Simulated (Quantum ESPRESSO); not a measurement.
# Resistivity of Pt from phonon scattering

Pt (space group Fm3̄m, No. 225); a = 3.967 Å. Computed with PBE in Quantum ESPRESSO: phonons by linear response on 4 × 4 × 4 wavevectors and couplings interpolated to a 24 × 24 × 24 mesh.

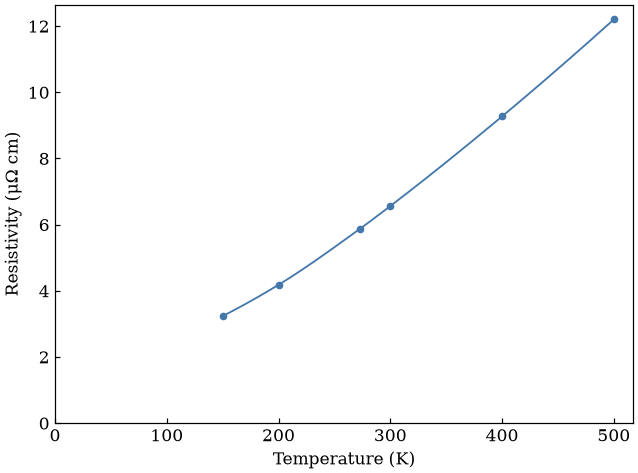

At 300 K scattering by phonons gives 6.56 μΩ cm. The measured resistivity of Pt is 10.8 μΩ cm, so the calculation is 39 % too low. Impurities, defects and surfaces, which add to the resistivity of a real sample, are left out.

Spin–orbit coupling is left out; with Pt in the crystal it can change these values noticeably.

Wall times in the study that this comes from, which may hold more runs than are used here (PBE, Pt, 1 atom, cutoff 1142.9 eV), all on 8 MPI ranks of Arm Neoverse V1, shared host:

| program | run | k-mesh | q-mesh | fine q-mesh | dense mesh | wall time |
| --- | --- | --- | --- | --- | --- | --- |
| Quantum ESPRESSO's pw.x | SCF | 12×12×12 | – | – | – | 2.9 s |
| Quantum ESPRESSO's ph.x | phonons by linear response | 12×12×12 | 4×4×4 | – | – | 10 min |
| Quantum ESPRESSO's epw.x | resistivity from the Boltzmann equation | 8×8×8 | 4×4×4 | 12×12×12 | 24×24×24 | 2 min |

Each time is that of one step. Some steps read the files of earlier runs, which need not all be listed here.

[This study's Quantum ESPRESSO runs used version 7.5.]
